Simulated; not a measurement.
# GaP: one crystal, several gaps

GaP in the cubic space group F4̄3m, a = 5.451 Å. Every run used the same cell, in the unnamed code. The run uses the measured cell.

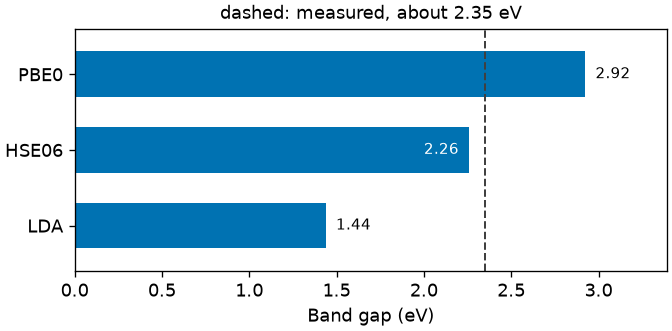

LDA gives the smallest gap, 1.44 eV, and PBE0 the largest, 2.92 eV. Beside the measured gap of about 2.35 eV, LDA lies 39 % too low and PBE0 24 % too high. All place the valence top at Γ and the conduction bottom between Γ and X.

Unless a measurement is named, the values are calculated.

Wall times in the study that this comes from, which may hold more runs than are used here (unnamed code, LDA, GaP, 2 atoms, cutoff 420 eV), all on 4 threads of Arm Neoverse N1, shared host:

| run | k-mesh | dense mesh | runs | wall time |
| --- | --- | --- | --- | --- |
| SCF | 6×6×6 | – | 1 | 0.85 s |
| SCF | 8×8×8 | – | 1 | 1.6 s |
| SCF, dense-mesh levels and bands, from a saved state | 8×8×8 | 16×16×16 | 1 | 4.7 s |
| SCF and states at listed k-points, from a saved state | 8×8×8 | – | 3 | 1.9 to 6 s each |
